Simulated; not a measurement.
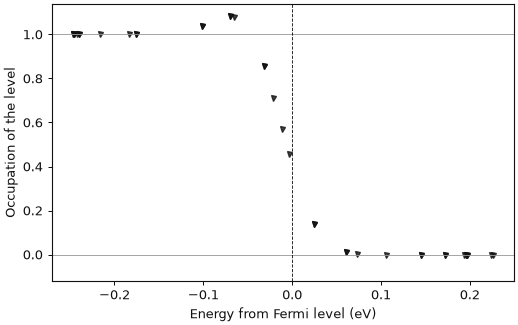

Occupations of the one-electron levels of the k mesh against their energy, from a run on HfN, space group P6_3/mmc, 4 atoms in the cell, with the program.

Question: Name the smearing function and its width.

Answer: cold (Marzari-Vanderbilt) smearing with a width of 0.05 eV. The occupations overshoot 1 below the Fermi level (up to 1.08) but never turn negative, and they are not symmetric about it.

Timing: the run behind this (4 atoms in its input) took 3.3 min (wall time) on one thread of Arm Neoverse N1. The host was shared with other jobs. The program was a development build.
